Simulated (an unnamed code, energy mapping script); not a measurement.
# EuAl4: J from the energies of magnetic orders

Wanted: the magnetic order of EuAl4, its couplings and an estimate of its ordering temperature, by PBEsol+U (4.8 eV).

Method: PBEsol with U = 4.8 eV on Eu f, standard search for lower states, SCF threshold 1e-09 eV; plane waves, collinear spin, no spin–orbit coupling, in the unnamed code.

## (1) Set-up

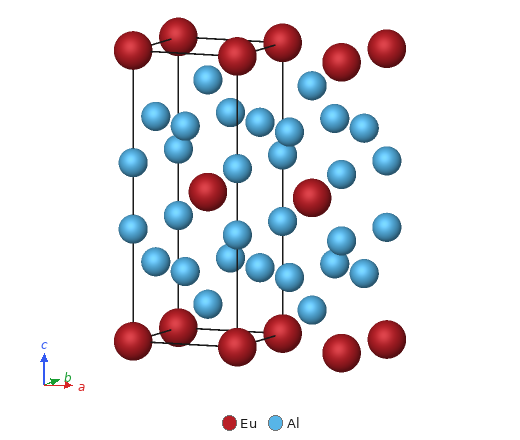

The starting structure, seen slightly off an axis (europium red, aluminium blue). 2×1×1 cells are drawn. This picture shows the conventional cell, with its axes. Some periodic images of atoms are drawn too.

The cell comes from a database of computed structures, and need not be the one that the compound takes in experiment.

A Hubbard U penalises fractional filling of the shell. It raises the cost of virtual hops to the neighbours, so couplings that rest on such hops usually weaken. Settings are also changed on purpose: standard search for lower states, SCF threshold 1e-09 eV.

## (2) A first run with parallel moments

One run in the crystal's own cell, under PBE with U = 5.4 eV on Eu f, shows which elements keep a moment. Transition or f elements with 0.3 μB or more enter the spin model; moments induced on other atoms do not.

Input file input.yaml:

```yaml
crystal:
  lattice:
    - [-2.16793605, 2.16793605, 5.59596076]
    - [2.16793605, -2.16793605, 5.59596076]
    - [2.16793605, 2.16793605, -5.59596076]
  atoms:
    - { symbol: Eu, position: [0.0, 0.0, 0.0], spin: 7.0 }
    - { symbol: Al, position: [0.75, 0.25, 0.5] }
    - { symbol: Al, position: [0.25, 0.75, 0.5] }
    - { symbol: Al, position: [0.61421814, 0.61421814, 0.0] }
    - { symbol: Al, position: [0.38578186, 0.38578186, 0.0] }
magnetization:
  spin_polarized: true
kpoints:
  mp_grid: { grid: [13, 13, 13] }
hamiltonian:
  xc: pbe
  hubbard: { sites: [{ species: Eu, l: f, u_eff: 5.4 }] }
scf:
  occupations: { method: fermi_dirac, width: 0.1 }
output:
  eigenvalues: true
```

The run is started by

```
dft run input.yaml --threads 2 --pin off --max-ram 5120MiB --backend cpu --events-out ev --progress --plain --runs-dir out
```

Numbers of over 12 decimals in the logs are rounded to 6 here.

What it wrote:

```text
basis.fft_grid_basis auto: the FFT boxes are laid along the combinations [[1, 0, 1], [0, 1, 1], [0, 0, 1]] of the cell's own vectors, 4.336, 4.336 and 6.381 Å long. The dense box has 30×30×45 points. Along the cell's own vectors, as sized, it would have 45×45×45, 2.25 times as many. Of the 16 symmetry operations that the crystal satisfies within crystal.symmetry.tolerance (time reversal apart; of a slab, those that k [...]
Eu: projections on atomic orbitals take those of the free atom [Kr 4d10] 4f7 5s2 5p6 5d0 6s2, of charge +0.00 (hamiltonian.pseudopotentials.projection_atoms); the dataset's partial waves leave at most 1.0e-3 of an orbital's norm unspanned inside its sphere
Al: projections on atomic orbitals take those of the free atom [Ne] 3s2 3p1, of charge +0.00 (hamiltonian.pseudopotentials.projection_atoms); the dataset's partial waves leave at most 3.3e-8 of an orbital's norm unspanned inside its sphere
Engine: dft, aarch64-unknown-linux-gnu
Pseudopotentials: kind: paw
Pseudopotential: Eu, paw, valence charge 17, recommended cutoff 420 eV (normal), Eu.paw
Pseudopotential: Al, paw, valence charge 3, recommended cutoff 420 eV (normal), Al.paw
Functional definition: PBE
  parameter kappa = 0.804
  parameter beta = 0.066725
  exchange = pbe_x(kappa = kappa, mu = beta*pi^2/3)
  correlation = pbe_c(beta = beta)
Crystal: 5 atoms, lattice volume = 105.203 Å³
Basis set: ecut = 420 eV, 2059 PW (Γ), FFT grids on a1+a3, a2+a3, a3
Bands: 28, of which v1, the nominal top of the filled ones, is band 15 counted from 1 (14 counted from 0)
Symmetry: 16 space group operations
Space group: I4/mmm (ITA 139), of the structure as read, at distance tolerance 4.7e-5 Å
Magnetic group: BNS 139.531 (UNI 1191), of the structure as read, at distance tolerance 4.7e-5 Å
k-points: 196 of 2197
Non-local potential: Eu, projectors of the file, l = 0: 3, l = 1: 2, l = 2: 2, l = 3: 3
Non-local potential: Al, projectors of the file, l = 0: 2, l = 1: 2, l = 2: 1
PAW form: soft (Blöchl's): semilocal exchange-correlation on the pseudo side does not see the compensation charge
PAW one-centre angular grid: Eu, 590 points (default); XC on 64 Gauss nodes
PAW one-centre angular grid: Al, 110 points (default); XC on 64 Gauss nodes
Initial density: superposition of atomic densities (chi_scale 0.1, normalization cell)
Initial wavefunctions: pseudopotential atomic-orbital guess
Functional: x = pbe(κ = 0.804, μ = 0.219515), c = pbe(β = 0.066725)
SCF iter   1: F=—  HF=-10916.347349 eV  |F-HF|=—  |Δ(HF+E_count)|=         —  Δρ=3.25e-2 (↑3.25e-2 ↓2.33e-2)  dr2=1.21e0  dr2_m=4.31e-1  M=6.947 μB ∫|m|=7.052 μB  β_m=0.30  ethr=3.10e-3  ⟨swp⟩=7.0  Hψ=62161  notcnv=0  defer=123
[...]
SCF iter   2: F=—  HF=-10917.616063 eV  |F-HF|=—  |Δ(HF+E_count)|=   1.66e-4  Δρ=5.37e-4 (↑5.37e-4 ↓1.12e-4)  dr2=6.50e-4  dr2_m=5.28e-5  M=7.057 μB ∫|m|=7.265 μB  β_m=0.30  ethr=1.37e-7  ⟨swp⟩=2.6  Hψ=21300  notcnv=0
SCF iter   3: F=—  HF=-10917.615924 eV  |F-HF|=—  |Δ(HF+E_count)|=   1.40e-4  Δρ=9.63e-5 (↑9.63e-5 ↓7.33e-5)  dr2=1.28e-4  dr2_m=1.74e-7  M=7.055 μB ∫|m|=7.264 μB  β_m=0.32  ethr=1.37e-7  ⟨swp⟩=2.0  Hψ=19927  notcnv=0  defer=1
SCF iter   4: F=—  HF=-10917.615905 eV  |F-HF|=—  |Δ(HF+E_count)|=   1.83e-5  Δρ=5.25e-5 (↑5.25e-5 ↓5.12e-5)  dr2=4.99e-5  dr2_m=4.20e-7  M=7.055 μB ∫|m|=7.264 μB  β_m=0.62  ethr=1.37e-7  ⟨swp⟩=1.5  Hψ=12824  notcnv=0  defer=1
SCF iter   5: F=—  HF=-10917.615892 eV  |F-HF|=—  |Δ(HF+E_count)|=   1.37e-5  Δρ=2.24e-5 (↑2.24e-5 ↓1.05e-5)  dr2=8.29e-7  dr2_m=1.09e-7  M=7.055 μB ∫|m|=7.264 μB  β_m=0.81  ethr=1.37e-7  ⟨swp⟩=2.0  Hψ=13488  notcnv=0  defer=1
SCF iter   6: F=-10917.615892 eV  HF=-10917.615892 eV  |F-HF|=6.07e-9  |Δ(HF+E_count)|=   9.36e-8  Δρ=2.11e-6 (↑2.11e-6 ↓1.87e-6)  dr2=9.05e-9  dr2_m=1.34e-9  M=7.055 μB ∫|m|=7.264 μB  ethr=3.45e-10  ⟨swp⟩=3.9  Hψ=46945  notcnv=0
SCF 1 converged in 6 iterations: F = -10917.615892 eV  dr2 = 9.05e-9
[...]
SCF converged after 13 iterations (7 of them in the search for the orbital order of the open f shells)
Magnetization: 7.0548 μB (18.0274 up, 10.9726 down)
Absolute magnetization: 7.2643 μB (∫|ρ↑−ρ↓|, with the PAW one-centre terms)
Spin contamination: 0.0728 ħ² per cell (⟨S²⟩ above its minimum at these occupations)
Per-site moments (μB) at R_I (Å): [(6.922524, 1.370220), (-0.018067, 1.092098), (-0.018067, 1.092098), (-0.011798, 1.054614), (-0.011798, 1.054614)]
Free energy (F): -10917.615892 eV
Harris-Foulkes:  -10917.615892 eV  (|F-HF|=6.07e-9)
Internal energy: -10917.565358 eV  (E = F + TS)
E sigma→0 (E₀):  -10917.590625 eV
Entropy (-TS):   -0.050533 eV (-10.107 meV/atom)
Fermi energy:    8.484439 eV
--- Per-component energies (eV) ---
  E_band       = -11.361421
  E_kinetic    = 441.584414
  E_local      = -2479.292537  (includes V_loc(G=0)·N_el)
  E_nonlocal   = 519.286617
  E_hartree    = 1041.366099
  E_xc         = -335.139199
  E_vxc        = -317.365232  (∫ρ·V_xc dr)
  E_hubbard    = 0.182894  (on-site DFT+U / exact-exchange correction)
  E_vhub       = -18.405402  (the Hubbard potential's part of the band-sum identity)
  E_paw        = -8259.944041  (= ΣΔE_a)
  E_vpaw       = -239.900851  (= ΣTr[D̂ρ^β])
  E_aug_tail   = -0.000009  (compensation charges beyond the density's cutoff)
  E_ewald      = -1845.609596
  E_smearing   = -0.050533  (= −TS)
  E_closure    = 0.000000  (closes the sum)
  Σ components = -10917.615892   (vs F -10917.615892, Δ=0.00e0)
--- Band table (eV; the first three rows and the last of 392) ---
  k-point 0 ↑: bands = [... 11 lower, 6.3805, 6.4744, 6.4744, 6.5024, 6.5072, 7.7090, 7.7501, 9.0105, ... 9 higher]
  k-point 1 ↑: bands = [... 11 lower, 6.4144, 6.4712, 6.4757, 6.5064, 6.5160, 7.4774, 8.3133, 8.5262, ... 9 higher]
  k-point 2 ↑: bands = [... 11 lower, 6.4611, 6.4671, 6.4821, 6.5012, 6.5244, 7.0356, 7.5595, 9.5411, ... 9 higher]
  k-point 195 ↓: bands = [... 11 lower, 9.0240, 9.5298, 10.2918, 11.0442, 11.1191, 11.4523, 12.1011, 12.3172, ... 9 higher]
Occupation matrices written to <dir>
```

Elapsed: 66 s, on 2 threads of Arm Neoverse V2, shared host; peak memory 1.3 GiB; 2 min of CPU time.

Spin moment in the sphere by atom:

```csv
atom,spin moment in the sphere (μB)
Eu1,6.92
Al2,-0.02
Al3,-0.02
Al4,-0.01
Al5,-0.01
```

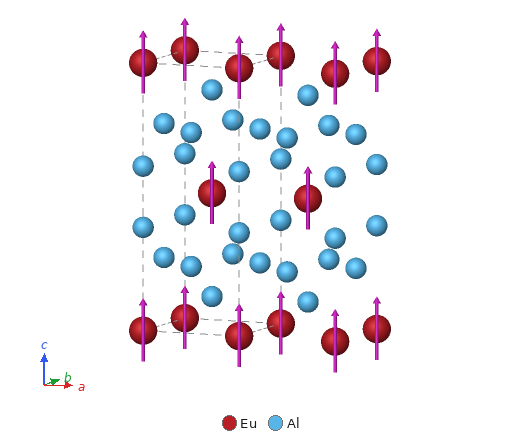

Spin moment in the sphere as arrows, the longest 6.92 μB. Up and down stand for the sign. Arrows give size and sign along the axis of quantisation, drawn up and down the page. 2×1×1 conventional cells are drawn. Some periodic images of atoms are drawn too.

The run ends ferromagnetic; Eu carries the moments.

## (3) Run 1 (parallel; cell A, 10 atoms)

Each cell gets its own parallel run on the same mesh, so that most of the mesh error cancels in the differences.

Input file input.yaml:

```yaml
crystal:
  lattice:
    - [4.3358721, 0.0, 0.0]
    - [-2.16793605, 2.16793605, 5.59596076]
    - [0.0, -8.6717442, 0.0]
  atoms:
    - { symbol: Eu, position: [0.0, 0.0, 0.5], spin: 7.0 }
    - { symbol: Eu, position: [0.0, 0.0, 0.0], spin: 7.0 }
    - { symbol: Al, position: [0.25, 0.5, 0.375] }
    - { symbol: Al, position: [0.25, 0.5, 0.875] }
    - { symbol: Al, position: [0.75, 0.5, 0.625] }
    - { symbol: Al, position: [0.75, 0.5, 0.125] }
    - { symbol: Al, position: [0.61421814, 0.22843628, 0.80710907] }
    - { symbol: Al, position: [0.61421814, 0.22843628, 0.30710907] }
    - { symbol: Al, position: [0.38578186, 0.77156372, 0.69289093] }
    - { symbol: Al, position: [0.38578186, 0.77156372, 0.19289093] }
magnetization:
  spin_polarized: true
kpoints:
  mp_grid: { grid: [10, 10, 5] }
hamiltonian:
  xc: pbesol
  hubbard: { sites: [{ species: Eu, l: f, u_eff: 4.8 }] }
scf:
  occupations: { method: fermi_dirac, width: 0.1 }
  lower_state_search: standard
  convergence: { dr2_threshold: 1.0e-09 }
output:
  eigenvalues: true
```

What it wrote:

```text
Eu: projections on atomic orbitals take those of the free atom [Kr 4d10] 4f7 5s2 5p6 5d0 6s2, of charge +0.00 (hamiltonian.pseudopotentials.projection_atoms); the dataset's partial waves leave at most 1.0e-3 of an orbital's norm unspanned inside its sphere
Al: projections on atomic orbitals take those of the free atom [Ne] 3s2 3p1, of charge +0.00 (hamiltonian.pseudopotentials.projection_atoms); the dataset's partial waves leave at most 3.3e-8 of an orbital's norm unspanned inside its sphere
Engine: dft, aarch64-unknown-linux-gnu
Pseudopotentials: kind: paw
Pseudopotential: Eu, paw, valence charge 17, recommended cutoff 420 eV (normal), Eu.paw
Pseudopotential: Al, paw, valence charge 3, recommended cutoff 420 eV (normal), Al.paw
Functional definition: PBEsol
  exchange = pbesol_x
  correlation = pbesol_c
Crystal: 10 atoms, lattice volume = 210.406 Å³
Basis set: ecut = 420 eV, 4115 PW (Γ)
Bands: 51, of which v1, the nominal top of the filled ones, is band 29 counted from 1 (28 counted from 0)
Symmetry: 8 space group operations
Space group: I4/mmm (ITA 139), of the structure as read, at distance tolerance 5.9e-5 Å
Magnetic group: BNS 139.531 (UNI 1191), of the structure as read, at distance tolerance 5.9e-5 Å
k-points: 141 of 500
Non-local potential: Eu, projectors of the file, l = 0: 3, l = 1: 2, l = 2: 2, l = 3: 3
Non-local potential: Al, projectors of the file, l = 0: 2, l = 1: 2, l = 2: 1
PAW form: soft (Blöchl's): semilocal exchange-correlation on the pseudo side does not see the compensation charge
PAW frozen core: Eu, regenerated for the run's functional, and the local potential with it (the file was generated under x = pbe(κ = 0.804, μ = 0.219515), c = pbe(β = 0.066725))
PAW frozen core: Al, regenerated for the run's functional, and the local potential with it (the file was generated under x = pbe(κ = 0.804, μ = 0.219515), c = pbe(β = 0.066725))
PAW one-centre angular grid: Eu, 590 points (default); XC on 64 Gauss nodes
PAW one-centre angular grid: Al, 110 points (default); XC on 64 Gauss nodes
Initial density: superposition of atomic densities (chi_scale 0.1, normalization cell)
Initial wavefunctions: pseudopotential atomic-orbital guess
Functional: x = pbesol(κ = 0.804, μ = 0.123457), c = pbesol(β = 0.046)
SCF iter   1: F=—  HF=-21525.140055 eV  |F-HF|=—  |Δ(HF+E_count)|=         —  Δρ=3.12e-2 (↑3.12e-2 ↓2.33e-2)  dr2=2.27e0  dr2_m=8.37e-1  M=13.876 μB ∫|m|=14.073 μB  β_m=0.30  ethr=3.10e-3  ⟨swp⟩=7.1  Hψ=70030  notcnv=0  defer=412
preconditioner: auto → Kerker (q_TF=auto, 2.201 Å⁻¹)  [metal: Δε(μ)=0.014 eV  Ē_g=7.474 eV  σ=0.100 eV  W_gap=0.04  n_scr=36 (ndim 8)  ℏωp=16.6 eV  f_vac=0.000  D(μ)=3.84/eV (n_scr^D=20)]
spin=Collinear: Kerker preconditioning applied to the charge; magnetization (m = ρ↑ − ρ↓) channel mixes plain (no charge-response kernel on spin).
SCF iter   2: F=—  HF=-21525.849575 eV  |F-HF|=—  |Δ(HF+E_count)|=   7.10e-1  Δρ=1.72e-2 (↑1.72e-2 ↓1.63e-2)  dr2=6.74e-1  dr2_m=3.66e-1  M=13.813 μB ∫|m|=14.033 μB  β_m=0.45  ethr=3.10e-3  ⟨swp⟩=3.8  Hψ=28858  notcnv=0  defer=1
SCF iter   3: F=—  HF=-21526.558032 eV  |F-HF|=—  |Δ(HF+E_count)|=   7.08e-1  Δρ=1.83e-2 (↑1.83e-2 ↓7.90e-3)  dr2=8.72e-1  dr2_m=1.66e-1  M=14.041 μB ∫|m|=14.337 μB  β_m=0.47  ethr=1.16e-3  ⟨swp⟩=2.3  Hψ=20373  notcnv=0  defer=2
SCF iter   4: F=—  HF=-21527.246434 eV  |F-HF|=—  |Δ(HF+E_count)|=   6.88e-1  Δρ=1.12e-2 (↑1.12e-2 ↓2.02e-3)  dr2=3.29e-1  dr2_m=6.04e-2  M=14.136 μB ∫|m|=14.497 μB  β_m=0.74  ethr=1.16e-3  ⟨swp⟩=5.5  Hψ=42563  notcnv=0  defer=35
SCF iter   5: F=—  HF=-21527.395025 eV  |F-HF|=—  |Δ(HF+E_count)|=   1.49e-1  Δρ=1.40e-3 (↑1.40e-3 ↓7.10e-4)  dr2=1.31e-2  dr2_m=4.58e-4  M=14.140 μB ∫|m|=14.521 μB  β_m=0.87  ethr=5.66e-4  ⟨swp⟩=6.6  Hψ=46764  notcnv=0  defer=79
SCF iter   6: F=—  HF=-21527.412285 eV  |F-HF|=—  |Δ(HF+E_count)|=   1.73e-2  Δρ=1.03e-3 (↑1.03e-3 ↓2.66e-4)  dr2=1.91e-3  dr2_m=4.63e-4  M=14.115 μB ∫|m|=14.489 μB  β_m=0.93  ethr=2.26e-5  ⟨swp⟩=4.4  Hψ=25820  notcnv=0  defer=25
SCF iter   7: F=—  HF=-21527.415404 eV  |F-HF|=—  |Δ(HF+E_count)|=   3.12e-3  Δρ=5.59e-4 (↑5.59e-4 ↓7.90e-5)  dr2=6.78e-4  dr2_m=1.59e-4  M=14.110 μB ∫|m|=14.485 μB  β_m=0.97  ethr=3.30e-6  ⟨swp⟩=2.8  Hψ=27454  notcnv=0  defer=3
SCF iter   8: F=—  HF=-21527.416172 eV  |F-HF|=—  |Δ(HF+E_count)|=   7.68e-4  Δρ=3.27e-4 (↑3.27e-4 ↓1.93e-5)  dr2=2.40e-4  dr2_m=5.12e-5  M=14.109 μB ∫|m|=14.485 μB  β_m=0.89  ethr=1.17e-6  ⟨swp⟩=2.6  Hψ=26436  notcnv=0  defer=1
Initial density: handed on by an earlier stage of this run
```

Run time: 2.3 min. Hardware: 2 threads; peak memory 2.4 GiB.

The run was stopped unfinished when the time set aside for it ran out, so what it printed is not taken as a result.

(Part 1 of 2 ends here.)

[Logs and program files are shortened in this print: banners, set-up blocks, solver, clock and traceback lines can be left out without a mark of their own.]

[Logs are printed without paths, hosts, clocks, repeated set-up lines and the standing remarks that a program may print on its own settings, such as how far it seeks lower states.]

[Hosts, paths, dates, database ids (printed as entryN), source tags and the programs' standing remarks are cut or masked in the printed files.]

[Where a cell is said to come from a database of computed structures, the database is the Materials Project.]
